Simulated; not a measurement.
Run report: MnO, single-point calculation

- system: MnO (Fm-3m, 4 atoms in the cell)
- method: DFT PBE+U, scalar-relativistic, plane waves, PAW, Ueff = 3.9 eV on Mn d, spin-polarised

The structure derives from an entry of the Crystallography Open Database. Figures and captions count atoms from 1; the log counts them from 0 in places.

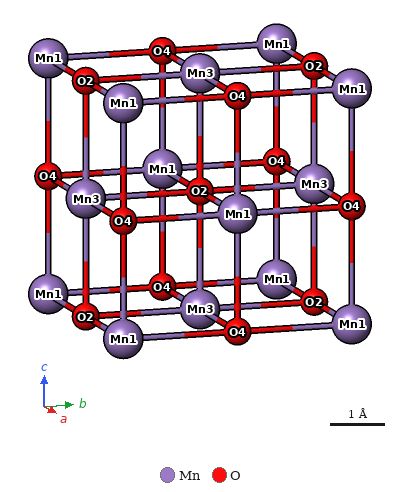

Figure 1. The structure as given in the input (ball-and-stick view of the cell 2 times as large as that of the calculation, set on its symmetry axes, seen slightly off an axis; atoms are numbered from 1 in the order of the input). Near neighbours in the crystal (not all of them lie inside the picture): Mn has 6 O at 2.27 Å; O has 6 Mn at 2.27 Å.

Results in brief:

| quantity | value |
| --- | --- |
| outcome | converged |
| space group (tolerance 0.01 Å) | Fm-3m (225) |
| electrons treated | 42 |
| free energy | −8931.2125 eV |
| Fermi energy | 11.906 eV |
| gap on the k-point mesh | 0.64 eV |
| net moment of the cell | 0.00 μB |
| integrated absolute moment | 9.71 μB |
| pressure | −1.20 GPa |
| largest force (length of the vector) | under 0.001 eV/Å |
| hardware | 4 threads of Arm Neoverse V1, 24 GiB of memory available, shared host |
| wall time | 1.2 s (CPU time 3.7 s) |
| peak memory | 0.35 GiB |

The input:
```yaml
crystal:
  lattice:
    - [0.0, 2.2664522315, -2.2664522315]
    - [0.0, 2.2664522315, 2.2664522315]
    - [4.532904463, 0.0, 0.0]
  atoms:
    - { symbol: Mn, position: [0.0, 0.0, 0.0], spin: 5.0 }
    - { symbol: O, position: [0.0, 1.0, 0.5] }
    - { symbol: Mn, position: [0.5, 0.5, 0.5], spin: -5.0 }
    - { symbol: O, position: [0.5, 1.5, 1.0] }
basis:
  ecutwfc: 420
  ecutrho_ratio: 4
kpoints:
  mp_grid: { grid: [4, 4, 3] }
hamiltonian:
  xc: pbe
  hubbard: { sites: [{ species: Mn, l: d, u_eff: 3.9 }] }
scf:
  occupations: { method: gaussian, width: 0.05 }
output:
  forces: true
  stress: true
  eigenvalues: true
  populations: true
  hubbard: { sites: [{ species: Mn, l: d }] }
magnetization:
  spin_polarized: true
```

Command:
```bash
dft run input.yaml --threads 4 --pin off --max-ram 10240MiB --backend cpu --events-out ev --progress --plain --runs-dir out
```

The program's output:
```
Mn: projections on atomic orbitals take those of the free atom [Ne] 3s2 3p6 3d5 4s2, of charge +0.00 (hamiltonian.pseudopotentials.projection_atoms); the dataset's partial waves leave at most 9.0e-7 of an orbital's norm unspanned inside its sphere
O: projections on atomic orbitals take those of the free atom [He] 2s2 2p4, of charge +0.00 (hamiltonian.pseudopotentials.projection_atoms); the dataset's partial waves leave at most 1.9e-8 of an orbital's norm unspanned inside its sphere
Engine: dft, aarch64-unknown-linux-gnu
Pseudopotentials: kind: paw
Pseudopotential: Mn, paw, valence charge 15, recommended cutoff 420 eV (normal), Mn.paw
Pseudopotential: O, paw, valence charge 6, recommended cutoff 420 eV (normal), O.paw
Functional definition: PBE
  parameter kappa = 0.804
  parameter beta = 0.06672455060314922
  exchange = pbe_x(kappa = kappa, mu = beta*pi^2/3)
  correlation = pbe_c(beta = beta)
Crystal: 4 atoms, lattice volume = 46.569 Å³
Basis set: ecut = 420 eV, 919 PW (Γ), exchange–correlation on 48×48×64 points (8 copies of the dense FFT grid, shifted against one another)
Bands: 32, of which v1, the nominal top of the filled ones, is band 21 counted from 1 (20 counted from 0)
Symmetry: 16 space group operations
Space group: P4/mmm (ITA 123), of the structure as read, at distance tolerance 3.6e-5 Å
Magnetic group: BNS 123.350 (UNI 1010), of the structure as read, at distance tolerance 3.6e-5 Å
k-points: 12 of 48
Non-local potential: Mn, projectors of the file, l = 0: 3, l = 1: 2, l = 2: 3, l = 3: 1
Non-local potential: O, projectors of the file, l = 0: 2, l = 1: 2, l = 2: 1
PAW form: soft (Blöchl's): semilocal exchange-correlation on the pseudo side does not see the compensation charge
PAW one-centre angular grid: Mn, 590 points (default); XC on 64 Gauss nodes
PAW one-centre angular grid: O, 110 points (default); XC on 64 Gauss nodes
Initial density: superposition of atomic densities (chi_scale 0.1, normalization cell, long waves kept (reshape's long-wave potential 0.00 eV rms))
Starting moments: Σ|m| = 10 μB on 2 of 4 sites
Starting magnetic order: antiferromagnet; a translation exchanges its spin sublattices: spin-degenerate at every k-point
Initial wavefunctions: pseudopotential atomic-orbital guess
Functional: x = pbe(κ = 0.804, μ = 0.2195149727645171), c = pbe(β = 0.06672455060314922)
SCF iter   1: F=—  HF=-8932.732388 eV  |F-HF|=—  |Δ(HF+E_count)|=         —  Δρ=8.54e-2 (↑8.54e-2 ↓8.54e-2)  dr2=1.06e1  dr2_m=8.19e-2  M=0.000 μB ∫|m|=9.456 μB  β_m=1.00  ethr=3.10e-3  ⟨swp⟩=4.3  Hψ=1306  notcnv=0  defer=2
preconditioner: auto → none  [insulator: Δε(μ)=0.725 eV  Ē_g=12.364 eV  σ=0.050 eV  W_gap=1.00  n_scr=14 (ndim 8)  ℏωp=27.7 eV  f_vac=0.000  D(μ)=0.00/eV (n_scr^D=0)  ε∞_Penn≈6.0]
SCF iter   2: F=—  HF=-8931.216620 eV  |F-HF|=—  |Δ(HF+E_count)|=    1.52e0  Δρ=2.56e-2 (↑2.56e-2 ↓2.56e-2)  dr2=9.44e-1  dr2_m=5.96e-2  M=0.000 μB ∫|m|=9.690 μB  β_m=1.00  ethr=3.10e-3  ⟨swp⟩=3.1  Hψ=895  notcnv=0  defer=46
SCF iter   3: F=—  HF=-8931.110691 eV  |F-HF|=—  |Δ(HF+E_count)|=   1.06e-1  Δρ=1.09e-2 (↑1.09e-2 ↓1.09e-2)  dr2=1.38e-1  dr2_m=2.72e-3  M=0.000 μB ∫|m|=9.696 μB  β_m=1.00  ethr=2.25e-3  ⟨swp⟩=2.3  Hψ=630  notcnv=0  defer=48
SCF iter   4: F=—  HF=-8931.172415 eV  |F-HF|=—  |Δ(HF+E_count)|=   6.17e-2  Δρ=6.24e-3 (↑6.24e-3 ↓6.24e-3)  dr2=2.59e-2  dr2_m=1.12e-3  M=0.000 μB ∫|m|=9.700 μB  β_m=0.30  ethr=3.29e-4  ⟨swp⟩=2.2  Hψ=609  notcnv=0  defer=48
Mixer restart at iter 4: flushing history
spin-set hold released at iteration 4 (site moments contracting): the magnetisation degrees of freedom join the quasi-Newton model from the next iteration; the mixer history was flushed
SCF iter   5: F=—  HF=-8931.190687 eV  |F-HF|=—  |Δ(HF+E_count)|=   1.83e-2  Δρ=4.05e-3 (↑4.05e-3 ↓4.05e-3)  dr2=1.14e-2  dr2_m=7.89e-4  M=0.000 μB ∫|m|=9.703 μB  β_m=0.63  ethr=6.16e-5  ⟨swp⟩=2.1  Hψ=430  notcnv=0  defer=48
SCF iter   6: F=—  HF=-8931.217010 eV  |F-HF|=—  |Δ(HF+E_count)|=   2.63e-2  Δρ=3.50e-3 (↑3.50e-3 ↓3.50e-3)  dr2=1.87e-2  dr2_m=7.19e-5  M=0.000 μB ∫|m|=9.703 μB  β_m=0.48  ethr=2.71e-5  ⟨swp⟩=2.0  Hψ=672  notcnv=0  defer=48
SCF iter   7: F=—  HF=-8931.212465 eV  |F-HF|=—  |Δ(HF+E_count)|=   4.55e-3  Δρ=5.97e-4 (↑5.97e-4 ↓5.97e-4)  dr2=1.53e-4  dr2_m=1.14e-4  M=0.000 μB ∫|m|=9.706 μB  β_m=0.60  ethr=2.71e-5  ⟨swp⟩=2.1  Hψ=582  notcnv=0  defer=47
SCF iter   8: F=—  HF=-8931.212477 eV  |F-HF|=—  |Δ(HF+E_count)|=   1.26e-5  Δρ=1.53e-4 (↑1.53e-4 ↓1.53e-4)  dr2=1.86e-6  dr2_m=8.69e-6  M=0.000 μB ∫|m|=9.707 μB  β_m=0.67  ethr=3.63e-7  ⟨swp⟩=2.6  Hψ=663  notcnv=0  defer=47
SCF iter   9: F=—  HF=-8931.212480 eV  |F-HF|=—  |Δ(HF+E_count)|=   3.28e-6  Δρ=6.53e-5 (↑6.53e-5 ↓6.53e-5)  dr2=1.80e-6  dr2_m=1.08e-6  M=0.000 μB ∫|m|=9.707 μB  β_m=0.59  ethr=4.42e-9  ⟨swp⟩=2.0  Hψ=593  notcnv=0  defer=47
SCF iter  10: F=-8931.212480 eV  HF=-8931.212480 eV  |F-HF|=3.37e-8  |Δ(HF+E_count)|=   3.97e-7  Δρ=9.35e-6 (↑9.35e-6 ↓9.35e-6)  dr2=7.66e-9  dr2_m=3.34e-8  M=0.000 μB ∫|m|=9.707 μB  ethr=2.38e-10  ⟨swp⟩=8.0  Hψ=1937  notcnv=0
SCF 1 converged in 10 iterations: F = -8931.212480 eV  dr2 = 7.66e-9
  greatest PAW one-centre occupation: 1.004 electrons in one spin orbital (limit 2), on the Mn atom at site 2 (counted from 0), in its partial waves of l = 1
```

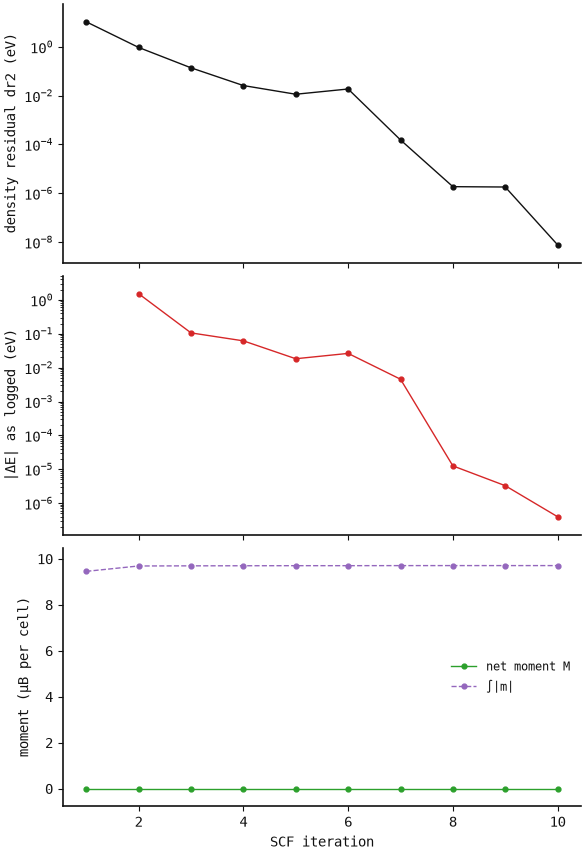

Figure 2. Convergence of the self-consistent field: density residual dr2, size of the energy change and magnetic moment against the SCF iteration. The residual falls almost steadily, with no more than small rises. The net moment stays at 0.0 μB per cell.

```
SCF converged after 10 iterations
Magnetization: 0.0000 μB (21.0000 up, 21.0000 down)
Absolute magnetization: 9.7069 μB (∫|ρ↑−ρ↓|, with the PAW one-centre terms)
Spin contamination: 4.9836 ħ² per cell (⟨S²⟩ above its minimum at these occupations)
Per-site moments (μB) at R_I (Å): [(4.313683626235737, 0.9349115454937501), (-0.05460327766743315, 0.9349115454937501), (-4.313683626235737, 0.9349115454937501), (0.05460327766743315, 0.9349115454937501)]
Free energy (F): -8931.212480 eV
Harris-Foulkes:  -8931.212480 eV  (|F-HF|=3.37e-8)
Internal energy: -8931.212480 eV  (E = F + TS)
E sigma→0 (E₀):  -8931.212480 eV
Fermi energy:    11.905953 eV
--- Per-component energies (eV) ---
  E_band       = -553.518103
  E_kinetic    = 943.357097
  E_local      = -4591.688971  (includes V_loc(G=0)·N_el)
  E_nonlocal   = 605.934158
  E_hartree    = 1834.661347
  E_xc         = -368.082744
  E_vxc        = -470.058266  (∫ρ·V_xc dr)
  E_hubbard    = 1.004254  (on-site DFT+U / exact-exchange correction)
  E_vhub       = -18.407400  (the Hubbard potential's part of the band-sum identity)
  E_paw        = -2931.901616  (= ΣΔE_a)
  E_vpaw       = -691.981565  (= ΣTr[D̂ρ^β])
  E_aug_tail   = 0.004808  (compensation charges beyond the density's cutoff)
  E_ewald      = -4424.500812
  E_smearing   = -0.000000  (= −TS)
  E_closure    = -0.000000  (closes the sum)
  Σ components = -8931.212480   (vs F -8931.212480, Δ=0.00e0)
--- Forces (eV/Å), atoms counted from 1 ---
  atom   1  Mn     0.00000000    -0.00000000    -0.00000000
  atom   2  O      0.00000000     0.00000000     0.00000000
  atom   3  Mn     0.00000000     0.00000000     0.00000000
  atom   4  O      0.00000000     0.00000000     0.00000000
  max |Σ_I F_I| component: 1.81e-29 eV/Å
--- Stress (GPa, compression-positive) ---
       -1.673984       0.000000       0.000000
        0.000000      -0.959065       0.000000
        0.000000       0.000000      -0.959065
  P = ⅓ Tr σ = -1.1974 GPa (-11.974 kbar)
--- Band table (eV; the first three rows and the last of 24) ---
  k-point 0 ↑: bands = ["-69.6137", "-64.5627", "-38.3743", "-38.3555", "-38.3555", "-33.4222", "-33.3964", "-33.3964", "-6.9268", "-6.0920", "6.2738", "6.5355", "7.4662", "7.4662", "7.6525", "7.8828", "8.3778", "8.3778", "9.3784", "9.3828", "9.3828", "12.2266", "14.2680", "15.6301", "15.6358", "15.7676", "15.7676", "18.1275", "20.4914", "23.2750", "26.0334", "26.0334"]
  k-point 1 ↑: bands = ["-69.6139", "-64.5624", "-38.3746", "-38.3554", "-38.3554", "-33.4229", "-33.3965", "-33.3965", "-6.6851", "-6.2300", "5.6690", "6.5515", "7.1530", "7.1530", "7.2079", "7.6551", "8.6640", "8.6640", "9.3194", "9.4564", "9.4564", "14.1904", "14.2241", "15.6281", "15.7447", "15.9242", "15.9242", "17.8592", "21.9387", "23.3641", "25.1297", "25.9192"]
  k-point 2 ↑: bands = ["-69.6130", "-64.5617", "-38.3731", "-38.3682", "-38.3542", "-33.4213", "-33.4127", "-33.3947", "-6.6333", "-6.0235", "5.8070", "6.1190", "6.3851", "7.4651", "7.5052", "7.6389", "7.6546", "8.6038", "8.9417", "9.4005", "10.5398", "14.2637", "15.0816", "15.6247", "15.7853", "16.0007", "16.3840", "19.3762", "20.6680", "20.9264", "23.9909", "25.5104"]
  k-point 11 ↓: bands = ["-69.6105", "-64.5589", "-38.3771", "-38.3771", "-38.3703", "-33.4243", "-33.4243", "-33.4183", "-6.1783", "-5.8774", "6.0417", "6.0417", "6.2126", "6.9742", "6.9742", "7.8918", "8.0029", "8.2150", "8.6415", "8.6415", "9.9212", "15.2594", "15.2594", "15.9161", "16.4611", "16.5218", "18.2924", "20.1572", "20.6733", "20.6733", "21.8464", "21.8464"]
Occupation matrices written to [file]
--- Löwdin populations: 4 sites ---
  site symbol       q [e]    m [muB]
     0     Mn     13.7395     4.7601
     1      O      7.1281    -0.0682
     2     Mn     13.7395    -4.7601
     3      O      7.1281     0.0682
  spilling = 0.006308 (of n_electrons = 42.000000)
--- Occupation matrices: 2 shells (run DFT+U table (all-electron-ortho-atomic); ε = 2.62e-3) ---
  Mn0 d_3D: site group Oh (m-3m); on the run's cell D4h (4/mmm)
  Mn0 d_3D up     Tr n = 4.9804  λ = 0.995 0.995 0.996 0.996 0.999  [5× z2 0.20 (T2g 0.60) T2g(0.60)/Eg(0.40)]
  Mn0 d_3D dn     Tr n = 0.2545  λ = 0.027 0.030 0.030 0.082 0.085  [yz 1.00 (T2g 1.00) T2g(1.00)/B1g(1.00) | 2× xz 0.50 (T2g 1.00) T2g(1.00)/Eg(1.00) | 2× z2 0.50 (Eg 1.00) Eg(1.00)/A1g(0.50)]
  Mn2 d_3D: site group Oh (m-3m); on the run's cell D4h (4/mmm)
  Mn2 d_3D up     Tr n = 0.2545  λ = 0.027 0.030 0.030 0.082 0.085  [yz 1.00 (T2g 1.00) T2g(1.00)/B1g(1.00) | 2× xz 0.50 (T2g 1.00) T2g(1.00)/Eg(1.00) | 2× z2 0.50 (Eg 1.00) Eg(1.00)/A1g(0.50)]
  Mn2 d_3D dn     Tr n = 4.9804  λ = 0.995 0.995 0.996 0.996 0.999  [5× z2 0.20 (T2g 0.60) T2g(0.60)/Eg(0.40)]
  Tr n, λ and their labels are of the run-group-symmetrised matrices; stabiliser: 32 of 64 elements of G0×{1,Θ} (closed), max defect 2.3e-15 at τ = 5.6e-4
```

File populations.tsv:
```
# site	symbol	l	j	q_up	q_dn
# orbitals = lowdin
# n_electrons = 42.000000
# spilling = 0.006308
# projection_atom_Mn: [Ne] 3s2 3p6 3d5 4s2
# projection_atom_O: [He] 2s2 2p4
0	Mn	0_3S	-	0.999732	0.999782
0	Mn	0_4S	-	0.269347	0.216220
0	Mn	1_3P	-	2.998923	2.998610
0	Mn	2_3D	-	4.981808	0.275057
1	O	0_2S	-	0.925206	0.937030
1	O	1_2P	-	2.604724	2.661097
2	Mn	0_3S	-	0.999782	0.999732
2	Mn	0_4S	-	0.216220	0.269347
2	Mn	1_3P	-	2.998610	2.998923
2	Mn	2_3D	-	0.275057	4.981808
3	O	0_2S	-	0.937030	0.925206
3	O	1_2P	-	2.661097	2.604724
```

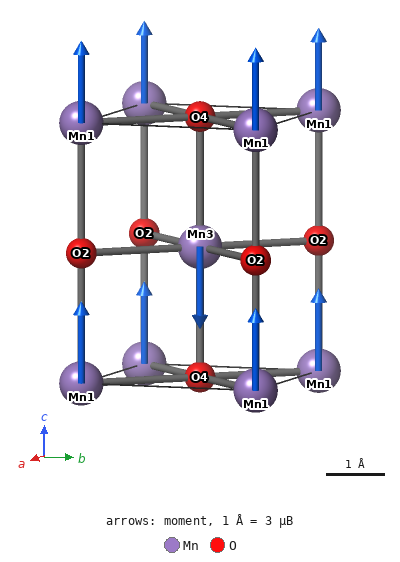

Figure 3. Magnetic moments of the sites as blue arrows (ball-and-stick view of the cell of the calculation, seen slightly off an axis; atoms are numbered from 1 in the order of the input); small moments hardly show. The run is collinear, so the axis drawn is arbitrary. Site moments: Mn1 (4.31 μB); Mn3 (−4.31 μB); O2 (−0.05 μB); O4 (0.05 μB). They are counted near the atoms and needn't add up to the moment of the cell.

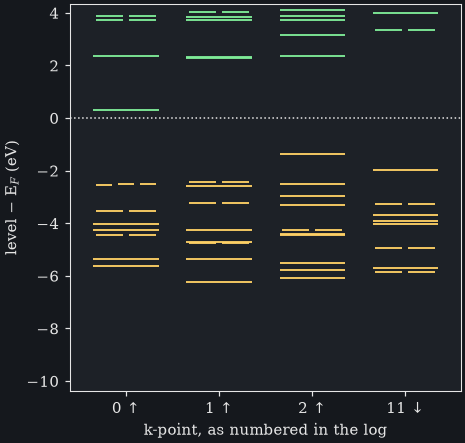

Figure 4. Kohn–Sham levels near the Fermi level (dotted) at the few k-points that the log prints; levels within 0.02 eV of each other stand side by side. Among these points the highest filled and lowest empty levels are 1.69 eV apart; the gap on the full mesh, 0.64 eV, has an edge at a point that isn't printed.
